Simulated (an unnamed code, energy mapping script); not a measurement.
# CrB2: exchange couplings from total energies, part 2 of 2

How strongly do the moments of CrB2 couple under PBEsol? The plan is to run several orders and fit a Heisenberg model.

PBEsol; plane waves, collinear spin, no spin–orbit coupling.

So far. Step 5 (Order 4: compensated +−, cell B of 6 atoms): The run ends antiferromagnetic, 26.72 meV a magnetic atom above the parallel order of its cell (energies taken at zero occupation width, not the printed F). Step 6 (Order 5: parallel, cell C of 6 atoms): The run ends ferromagnetic. For each magnetic atom its energy differs from the parallel run of the first cell by -0.23 meV, an error that one common reference would have brought in.

In doubt: warnings of the run leave room for a lower electronic state (steps 9, 11), so energies may not be the lowest and differences between runs may mislead.

### 7. Order 6: compensated +−, cell C of 6 atoms

This order reverses 4 of the 6 neighbours at 2.97 Å, 0 of the 2 neighbours at 3.07 Å and 8 of the 12 neighbours at 4.27 Å, counted for an average magnetic atom.

input.yaml reads:

```yaml
crystal:
  lattice:
    - [-2.97, 0.0, 0.0]
    - [0.0, 0.0, -3.07]
    - [0.0, -5.144190898, 0.0]
  atoms:
    - { symbol: Cr, position: [0.5, 0.0, 0.5], spin: 2.5 }
    - { symbol: Cr, position: [0.0, 0.0, 0.0], spin: -2.5 }
    - { symbol: B, position: [0.500000001, 0.5, 0.166666666] }
    - { symbol: B, position: [0.0, 0.5, 0.666666666] }
    - { symbol: B, position: [0.0, 0.5, 0.333333334] }
    - { symbol: B, position: [0.499999999, 0.5, 0.833333334] }
magnetization:
  spin_polarized: true
kpoints:
  mp_grid: { grid: [13, 13, 8] }
hamiltonian:
  xc: pbesol
scf:
  occupations: { method: fermi_dirac, width: 0.1 }
output:
  eigenvalues: true
```

Started as:

```bash
$ dft run input.yaml --threads 4 --pin off --max-ram 8192MiB --backend cpu --events-out ev --progress --plain --runs-dir out
```

Numbers of over 12 decimals in the logs are rounded to 6 here.

The log of the run:

```text
[...]
Crystal: 6 atoms, lattice volume = 46.904 Å³
Basis set: ecut = 420 eV, 895 PW (Γ)
Bands: 29, of which v1, the nominal top of the filled ones, is band 20 counted from 1 (19 counted from 0)
Symmetry: 8 space group operations
[...]
k-points: 245 of 1352
[...]
Starting moments: Σ|m| = 5 μB on 2 of 6 sites
[...]
k-point 0 ↑: bands = [... 16 lower, 13.5643, 13.6297, 15.7219, 16.3496, 16.6405, 16.8394, 17.5350, 18.8525, ... 5 higher]
  k-point 1 ↑: bands = [... 16 lower, 13.5383, 13.6126, 15.7275, 16.5225, 16.6337, 16.8184, 17.4200, 18.5528, ... 5 higher]
  k-point 2 ↑: bands = [... 16 lower, 13.3280, 13.7445, 15.7414, 16.6169, 16.7653, 16.9695, 17.1184, 18.0164, ... 5 higher]
  k-point 244 ↓: bands = [... 16 lower, 12.0825, 12.0982, 16.1711, 16.7874, 17.2361, 17.9481, 18.6785, 18.7989, ... 5 higher]
[key lines of the parts left out:]
SCF converged after 11 iterations
Magnetization: 0.0000 μB (20.0000 up, 20.0000 down)
Free energy (F): -7311.332303 eV
Fermi energy:    16.444395 eV
```

The job ended after 18 s (4 threads of Arm Neoverse N1, shared host; peak memory 0.7 GiB).

The run ends antiferromagnetic, 39.51 meV a magnetic atom below the parallel order of its cell (energies taken at zero occupation width, not the printed F).

### 8. Order 7: parallel, cell D of 9 atoms

The parallel order again, as the reference for this cell.

input.yaml reads:

```yaml
crystal:
  lattice:
    - [1.485, -2.572095449, -3.07]
    - [-2.97, 0.0, -3.07]
    - [1.485, 2.572095449, -3.07]
  atoms:
    - { symbol: Cr, position: [0.666666667, 0.666666667, 0.666666667], spin: 2.5 }
    - { symbol: Cr, position: [0.333333333, 0.333333333, 0.333333333], spin: 2.5 }
    - { symbol: Cr, position: [0.0, 0.0, 0.0], spin: 2.5 }
    - { symbol: B, position: [0.166666666, 0.5, 0.833333333] }
    - { symbol: B, position: [0.833333333, 0.166666667, 0.5] }
    - { symbol: B, position: [0.5, 0.833333334, 0.166666667] }
    - { symbol: B, position: [0.5, 0.166666666, 0.833333333] }
    - { symbol: B, position: [0.166666667, 0.833333333, 0.5] }
    - { symbol: B, position: [0.833333334, 0.5, 0.166666667] }
magnetization:
  spin_polarized: true
kpoints:
  mp_grid: { grid: [10, 10, 10] }
hamiltonian:
  xc: pbesol
scf:
  occupations: { method: fermi_dirac, width: 0.1 }
output:
  eigenvalues: true
```

The log of the run:

```text
[...]
Crystal: 9 atoms, lattice volume = 70.356 Å³
Basis set: ecut = 420 eV, 1379 PW (Γ)
Bands: 43, of which v1, the nominal top of the filled ones, is band 30 counted from 1 (29 counted from 0)
Symmetry: 36 space group operations
[...]
k-points: 116 of 1000
[...]
Starting moments: Σ|m| = 7.5 μB on 3 of 9 sites
[...]
k-point 0 ↑: bands = [... 26 lower, 13.6037, 15.9688, 15.9688, 16.1801, 16.1801, 17.4006, 17.4006, 17.4006, ... 9 higher]
  k-point 1 ↑: bands = [... 26 lower, 13.6122, 15.9284, 16.1131, 16.1557, 16.2057, 16.9621, 17.3124, 17.3934, ... 9 higher]
  k-point 2 ↑: bands = [... 26 lower, 13.6256, 15.7847, 15.9886, 16.2245, 16.4488, 16.6637, 17.1070, 17.3340, ... 9 higher]
  k-point 115 ↓: bands = [... 26 lower, 15.4590, 15.4590, 15.6405, 15.6405, 17.2309, 17.2309, 17.2309, 17.2309, ... 9 higher]
[key lines of the parts left out:]
SCF converged after 12 iterations
Magnetization: 3.2398 μB (31.6199 up, 28.3801 down)
Free energy (F): -10966.906214 eV
Fermi energy:    16.408733 eV
```

Elapsed: 42 s, on 4 threads; peak memory 0.78 GiB; 2.7 min of CPU time.

The run ends ferromagnetic. For each magnetic atom its energy differs from the parallel run of the first cell by -0.02 meV, an error that one common reference would have brought in.

### 9. Run 8 (uncompensated ++−; cell D, 9 atoms)

This order reverses 4 of the 6 neighbours at 2.97 Å, 1.33 of the 2 neighbours at 3.07 Å and 4 of the 12 neighbours at 4.27 Å, counted for an average magnetic atom.

input.yaml: that of step 8 with these lines changed.

```diff
@@ -8,3 +8,3 @@
     - { symbol: Cr, position: [0.333333333, 0.333333333, 0.333333333], spin: 2.5 }
-    - { symbol: Cr, position: [0.0, 0.0, 0.0], spin: 2.5 }
+    - { symbol: Cr, position: [0.0, 0.0, 0.0], spin: -2.5 }
     - { symbol: B, position: [0.166666666, 0.5, 0.833333333] }
```

The log of the run:

```text
[...]
Crystal: 9 atoms, lattice volume = 70.356 Å³
Basis set: ecut = 420 eV, 1379 PW (Γ)
Bands: 43, of which v1, the nominal top of the filled ones, is band 30 counted from 1 (29 counted from 0)
Symmetry: 12 space group operations
[...]
k-points: 116 of 1000
[...]
Starting moments: Σ|m| = 7.5 μB on 3 of 9 sites
[...]
k-point 0 ↑: bands = [... 26 lower, 13.6248, 16.2120, 16.2120, 16.2685, 17.1675, 17.4971, 17.4971, 17.8816, ... 9 higher]
  k-point 1 ↑: bands = [... 26 lower, 13.7087, 16.1718, 16.2664, 16.3411, 17.1254, 17.2748, 17.4562, 17.8029, ... 9 higher]
  k-point 2 ↑: bands = [... 26 lower, 13.8143, 16.0277, 16.1711, 16.6328, 16.8324, 17.2534, 17.3231, 17.5929, ... 9 higher]
  k-point 115 ↓: bands = [... 26 lower, 15.1832, 15.1832, 15.4790, 15.4790, 15.8745, 16.7015, 16.7015, 17.1763, ... 9 higher]
[key lines of the parts left out:]
SCF converged after 15 iterations
Magnetization: 0.7207 μB (30.3604 up, 29.6396 down)
Free energy (F): -10966.866377 eV
Fermi energy:    16.469076 eV
```

The job ended after 2.8 min (4 threads; peak memory 2.1 GiB).

The run ends ferrimagnetic, 12.18 meV a magnetic atom above the parallel order of its cell (energies taken at zero occupation width, not the printed F).

### 10. Parallel start in cell E (9 atoms)

A new cell needs its own zero of energy.

This run holds the same structure in another cell (a 4.272 → 2.970 Å, b 4.272 → 2.970 Å, c 4.272 → 9.210 Å, α 74.0 → 90.0°, β 74.0 → 90.0°, γ 74.0 → 120.0°).

input.yaml reads:

```yaml
crystal:
  lattice:
    - [2.97, 0.0, 0.0]
    - [-1.485, 2.572095449, 0.0]
    - [0.0, 0.0, 9.21]
  atoms:
    - { symbol: Cr, position: [0.0, 0.0, 0.0], spin: 2.5 }
    - { symbol: Cr, position: [0.0, 0.0, 0.333333333], spin: 2.5 }
    - { symbol: Cr, position: [0.0, 0.0, 0.666666667], spin: 2.5 }
    - { symbol: B, position: [0.333333333, 0.666666667, 0.166666667] }
    - { symbol: B, position: [0.333333333, 0.666666667, 0.5] }
    - { symbol: B, position: [0.333333333, 0.666666667, 0.833333333] }
    - { symbol: B, position: [0.666666667, 0.333333333, 0.166666667] }
    - { symbol: B, position: [0.666666667, 0.333333333, 0.5] }
    - { symbol: B, position: [0.666666667, 0.333333333, 0.833333333] }
magnetization:
  spin_polarized: true
kpoints:
  mp_grid: { grid: [15, 15, 5] }
hamiltonian:
  xc: pbesol
scf:
  occupations: { method: fermi_dirac, width: 0.1 }
output:
  eigenvalues: true
```

The log of the run:

```text
[...]
Crystal: 9 atoms, lattice volume = 70.356 Å³
Basis set: ecut = 420 eV, 1363 PW (Γ)
Bands: 43, of which v1, the nominal top of the filled ones, is band 30 counted from 1 (29 counted from 0)
Symmetry: 72 space group operations
[...]
k-points: 81 of 1125
[...]
Starting moments: Σ|m| = 7.5 μB on 3 of 9 sites
[...]
k-point 0 ↑: bands = [... 26 lower, 14.6930, 14.6930, 14.6930, 15.4717, 15.4717, 15.9709, 15.9709, 16.7053, ... 9 higher]
  k-point 1 ↑: bands = [... 26 lower, 14.4969, 14.9678, 14.9678, 15.1627, 15.7028, 15.8725, 15.8725, 16.1139, ... 9 higher]
  k-point 2 ↑: bands = [... 26 lower, 14.6519, 14.7979, 15.2924, 15.2924, 15.5926, 15.5926, 15.6184, 15.6184, ... 9 higher]
  k-point 80 ↓: bands = [... 26 lower, 13.5133, 17.0419, 17.0419, 17.3549, 17.4223, 17.4223, 17.4625, 17.8136, ... 9 higher]
[key lines of the parts left out:]
SCF converged after 12 iterations
Magnetization: 3.2160 μB (31.6080 up, 28.3920 down)
Free energy (F): -10966.906226 eV
Fermi energy:    16.408367 eV
```

Elapsed: 27 s, on 4 threads; peak memory 0.66 GiB; 1.7 min of CPU time.

The run ends ferromagnetic. For each magnetic atom its energy differs from the parallel run of the first cell by 0.01 meV, an error that one common reference would have brought in.

### 11. Order 10: uncompensated ++−, cell E of 9 atoms

This order reverses 0 of the 6 neighbours at 2.97 Å, 1.33 of the 2 neighbours at 3.07 Å and 8 of the 12 neighbours at 4.27 Å, counted for an average magnetic atom.

input.yaml: that of step 10 with these lines changed.

```diff
@@ -8,3 +8,3 @@
     - { symbol: Cr, position: [0.0, 0.0, 0.333333333], spin: 2.5 }
-    - { symbol: Cr, position: [0.0, 0.0, 0.666666667], spin: 2.5 }
+    - { symbol: Cr, position: [0.0, 0.0, 0.666666667], spin: -2.5 }
     - { symbol: B, position: [0.333333333, 0.666666667, 0.166666667] }
```

The log of the run:

```text
[...]
Crystal: 9 atoms, lattice volume = 70.356 Å³
Basis set: ecut = 420 eV, 1363 PW (Γ)
Bands: 43, of which v1, the nominal top of the filled ones, is band 30 counted from 1 (29 counted from 0)
Symmetry: 24 space group operations
[...]
k-points: 81 of 1125
[...]
Starting moments: Σ|m| = 7.5 μB on 3 of 9 sites
[...]
k-point 0 ↑: bands = [... 26 lower, 14.6531, 15.0441, 15.0441, 15.4834, 16.3893, 16.3893, 16.5257, 16.7059, ... 9 higher]
  k-point 1 ↑: bands = [... 26 lower, 14.5841, 15.1745, 15.1745, 15.3643, 16.2386, 16.2386, 16.3048, 16.3048, ... 9 higher]
  k-point 2 ↑: bands = [... 26 lower, 14.9692, 15.1002, 15.3801, 15.3801, 15.6576, 15.6576, 16.1368, 16.1368, ... 9 higher]
  k-point 80 ↓: bands = [... 26 lower, 13.3472, 15.9751, 16.6116, 16.6116, 17.1657, 17.1657, 17.2511, 17.5216, ... 9 higher]
[key lines of the parts left out:]
SCF converged after 15 iterations
Magnetization: 0.6456 μB (30.3228 up, 29.6772 down)
Free energy (F): -10966.874515 eV
Fermi energy:    16.404544 eV
```

The job ended after 28 s (4 threads; peak memory 0.67 GiB; 1.8 min of CPU time).

The run ends ferrimagnetic, 14.75 meV a magnetic atom above the parallel order of its cell (energies taken at zero occupation width, not the printed F).

### 12. From energies to couplings

Each energy difference is a sum of couplings weighted by the pairs that the order reverses. A few near shells are fitted to the differences by least squares. Energies are those extrapolated to zero occupation width, not the free energies F.

The orders side by side; each is measured from the parallel order in the same cell and on the same mesh:

```csv
order,atoms,energy (meV a magnetic atom),moments (μB),moments kept as typed,"opposed neighbours at 2.97, 3.07, 4.27 Å"
parallel in cell A,6,0.00,1.01,yes,"0, 0, 0"
compensated +− in cell A,6,11.77,1.11,yes,"4, 2, 4"
parallel in cell B,6,0.00,1.01,yes,"0, 0, 0"
compensated +− in cell B,6,26.72,1.14,yes,"0, 2, 12"
parallel in cell C,6,0.00,1.02,yes,"0, 0, 0"
compensated +− in cell C,6,-39.51,1.15,yes,"4, 0, 8"
parallel in cell D,9,0.00,1.01,yes,"0, 0, 0"
uncompensated ++− in cell D,9,12.18,0.83 to 1.00,yes,"4, 1.33, 4"
parallel in cell E,9,0.00,1.01,yes,"0, 0, 0"
uncompensated ++− in cell E,9,14.75,0.96 to 1.31,yes,"0, 1.33, 8"
```

The Heisenberg fit (each pair counts twice, positive J is ferromagnetic):

```csv
pair,distance (Å),neighbours,J (meV)
Cr–Cr,2.97,6,-1.40
Cr–Cr,3.07,2,11.2
Cr–Cr,4.27,12,-0.812
Cr–Cr,5.14,6,-1.92
```

Adding the shell at 6.14 Å gives -1.1, 11, -0.77, -2.3 and -1.2 meV and a mean-field temperature of 233 K, an exact solve that tests nothing.

Limits of this fit: moments change by up to 30 % between orders; near shells that these orders cannot separate enter the values.

In mean field these couplings order at 250 K, at q = (0.00, 0.50, 0.00) in fractions of the conventional cell's reciprocal vectors, and give a Curie–Weiss temperature of -56.0 K.

### 13. Finite temperature

Mean field ignores fluctuations and overstates the ordering temperature, so the model is also sampled. The heat capacity peaks where order sets in.

Classical unit spins with these couplings on 8×8×4 copies of a cell that holds the lowest order (512 spins), heat-bath sweeps, cooled from random directions, 1412 sweeps to settle and 4238 measured at each temperature, averaged over 4 runs.

```csv
T (K),order along the lowest pattern,net moment,heat capacity (k_B a spin)
30.0,0.31,0.01,1.03
51.2,0.34,0.02,1.07
83.2,0.24,0.02,1.22
104,0.33,0.02,1.36
126,0.26,0.03,1.76
158,0.17,0.03,1.19
179,0.13,0.03,0.87
200,0.10,0.03,0.66
221,0.09,0.03,0.53
253,0.08,0.03,0.41
275,0.07,0.03,0.36
```

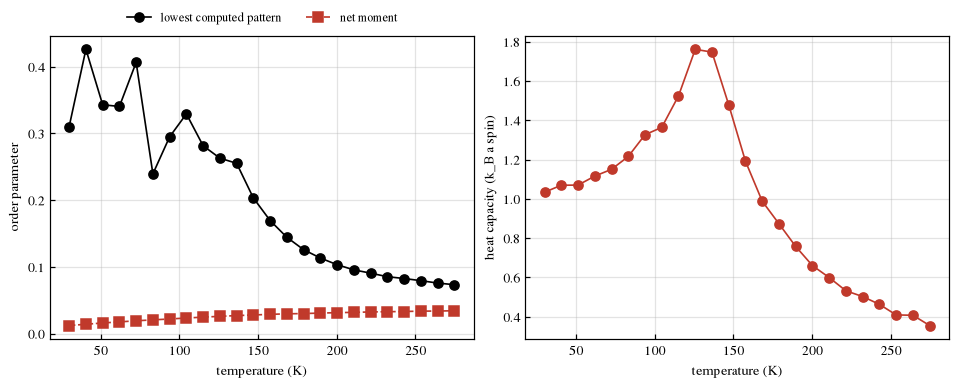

Order parameter and heat capacity against temperature.

The smoothed heat capacity peaks at 130 K. The order column follows one pattern alone; equivalent domains or another pattern share the rest.

### 14. Against another level

The first set of orders, under PBE, took 33 min of CPU time summed over its finished orders (seed run apart), these 31 min.

```csv
quantity,this set,first set
"J at 2.97 Å, meV",-1.40,-0.940
"J at 3.07 Å, meV",11.2,11.7
"J at 4.27 Å, meV",-0.812,-0.803
"J at 5.14 Å, meV",-1.92,-3.16
"ordering temperature, mean field, K",250,270
"heat-capacity peak, Monte Carlo, K",130,136
```

The coupling that led in the first set goes from 11.7 to 11.2 meV.

### 15. What came out

| Quantity | Value |
| --- | --- |
| lowest order tried | compensated +− in cell C |
| largest fitted value (a combination of shells), Cr–Cr at 3.07 Å | 11.2 meV |
| ordering temperature, mean field | 250 K |
| heat-capacity peak, Monte Carlo | 130 K |

Of the orders tried, CrB2 prefers the order “compensated +− in cell C” under PBEsol, with 4 of 6 neighbours at 2.97 Å, 0 of 2 neighbours at 3.07 Å and 8 of 12 neighbours at 4.27 Å opposed, and the heat capacity of the fitted model peaks near 130 K (Monte Carlo, classical spins). The coupling at 3.07 Å is 0.96 times that of the first set, at 0.93 times the CPU time. The largest fitted coupling is the Cr–Cr pair at 3.07 Å, ferromagnetic at 11 meV. The orders also reverse pairs at 5.94 Å, which are not fitted, so the fitted values hold their part too. With 5 differences for 4 couplings the fit misses by 2.1 meV at most, which is not small: farther shells, terms beyond the Heisenberg form or the mesh can cause that. In the fitted orders moments change by up to 30 % against the parallel run of the same cell, so a model of fixed spins is doubtful here. Every order is gapless on its mesh at this level. In a metal exchange reaches farther, and a short model of fixed moments is less apt. Monte Carlo puts the peak at 0.52 of the mean-field temperature, since mean field leaves out fluctuations. In tests on simple cubic and body-centred models such peaks lay 5 to 6 % under the bulk value. On cooling, the order along the one computed pattern stays at or under 0.43: the model settles in an equivalent domain, a degenerate mixture or another order.

Comparison with the measured values:

| quantity | measured | PBEsol, Monte Carlo |
| --- | --- | --- |
| ordering temperature (spin model) (K) | 88.5 | 130 (+47.0 %) |

Measured values from arxiv:1412.1629 (2014).

How well it matches: The ordering temperature is off by +47.0 %. No cell relaxation is part of this session.

[Logs and program files are shortened in this print: banners, set-up blocks, solver, clock and traceback lines can be left out without a mark of their own.]

[Logs are printed without paths, hosts, clocks, repeated set-up lines and the standing remarks that a program may print on its own settings, such as how far it seeks lower states.]

[Hosts, paths, dates, database ids (printed as entryN), source tags and the programs' standing remarks are cut or masked in the printed files.]

[Where a cell is said to come from a database of computed structures, the database is the Materials Project.]
